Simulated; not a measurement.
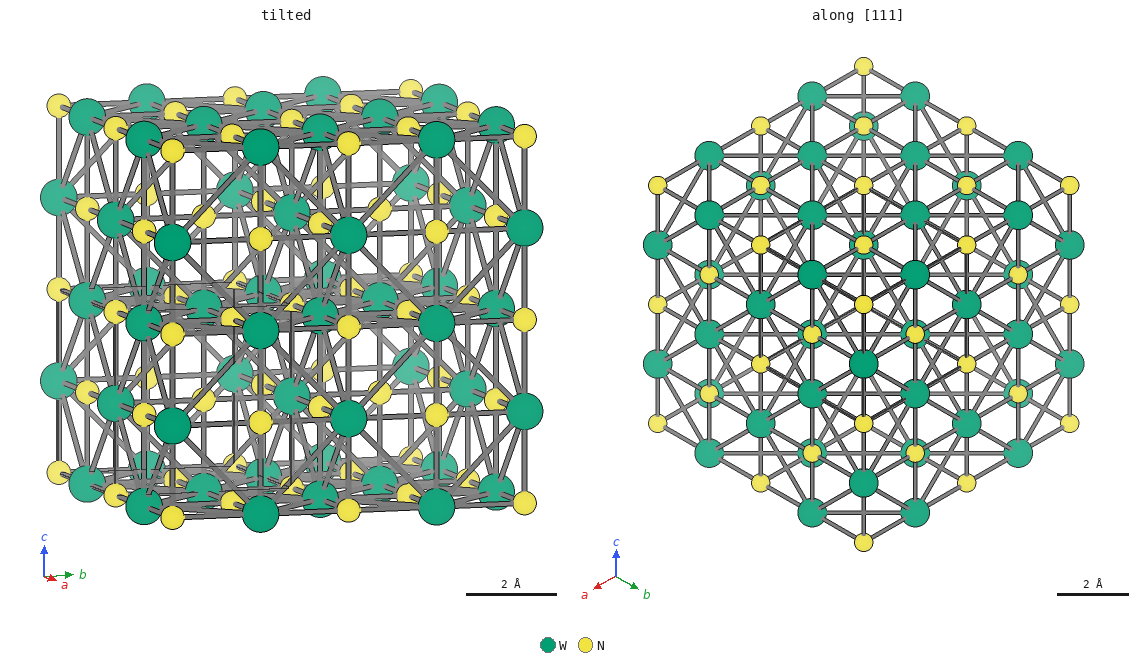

Ball-and-stick drawing of the structure, looking slightly off an axis and along [111]. The structure is repeated 2×2×2 times; solid lines mark one conventional unit cell. Cell: a = 4.122 Å, b = 4.122 Å, c = 4.122 Å, α = 90.00°, β = 90.00°, γ = 90.00°.

Describe the arrangement of the atoms.

- The material is W3N4.
- The lattice is primitive cubic and the space group Pm-3m (No. 221).
- The cell comprises 1 formula unit: 3 W, 4 N.
- About every W there are eight W and six N (about 2.9 Å to W, 2.1 Å to N). N takes two kinds of site: 1a with six W in an octahedral arrangement at about 2.1 Å; 3c with four W in a square planar arrangement at about 2.1 Å.
- The bonds build a three-dimensional framework.

Provenance: a structure as deposited in the Crystallography Open Database. Earlier steps of the study, as a rule a relaxation of our own, may have changed the cell and positions, so they can lie some per cent off the listed ones. It was run through an electronic-structure code as a DFT input.

At this level of theory the run's own cell isn't at rest (compressed, at 29 GPa), so its distances can differ from those at equilibrium, the more so the softer the solid.

Time and hardware: a run of the PBE single point behind this (7 atoms in its input) needed 2.5 s of wall time on 2 threads of Intel Xeon Platinum 8259CL (Skylake/Cascade Lake), with a peak memory of 0.41 GiB. The host was shared, so the time is rough. The program was a development build.
